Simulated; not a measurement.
# MnCl₂: density of states by spin

MnCl₂ in the trigonal space group R3̄m; a = 3.686 Å and c = 17.470 Å. Calculated with the r²SCAN functional (a plane-wave cutoff of 500 eV and 10 × 10 × 10 k-points); the density of states was taken on 12 × 12 × 12 k-points. Moments: Mn 4.5 μB, on a single atom of the cell; whether another order lies lower isn't shown here.

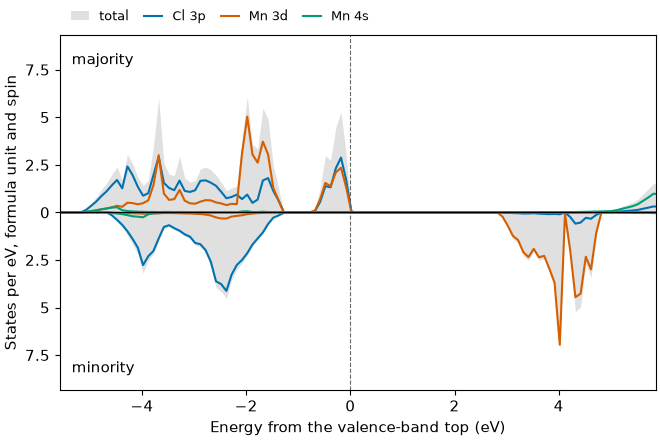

The net spin moment, the surplus of filled majority states, is 5.00 μB per formula unit. The gap is 2.9 eV wide, both spins counted. Averaged over filled and empty states, the Mn 3d states of the two spins are centred at −2.2 and 3.6 eV, an exchange splitting of 5.8 eV.

r²SCAN as a rule gives too small a gap.

The run (SCF, fields at the nuclei and DOS, r2SCAN, spin-polarised, MnCl2, 3 atoms, k-mesh 10×10×10, cutoff 500 eV, dense mesh 12×12×12) took 15 s on 4 threads of Intel Xeon 6975P-C (Granite Rapids), shared host.
